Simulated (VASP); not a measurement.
# The band structure of Cu₂O

Cuprite (Cu₂O) in the cubic space group Pn3̄m; a = 4.260 Å. The plot shows bands computed with TB-mBJ in VASP (5 × 5 × 5 k-points). Zero is the top of the valence band.

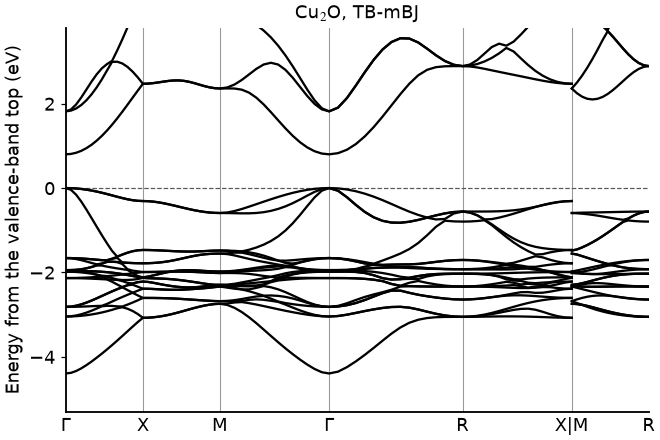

**Where on the path is the highest filled state?** At Γ.

**Where does the lowest empty state lie?** At Γ.

**Is the gap on this path direct, and how large is it?** Direct, 0.80 eV.

The run (VASP, SCF and bands, TB-mBJ, Cu2O, 6 atoms, k-mesh 5×5×5, cutoff 520 eV) took 67 s on 4 MPI ranks of AMD EPYC 9R45 (Zen 5), shared host.
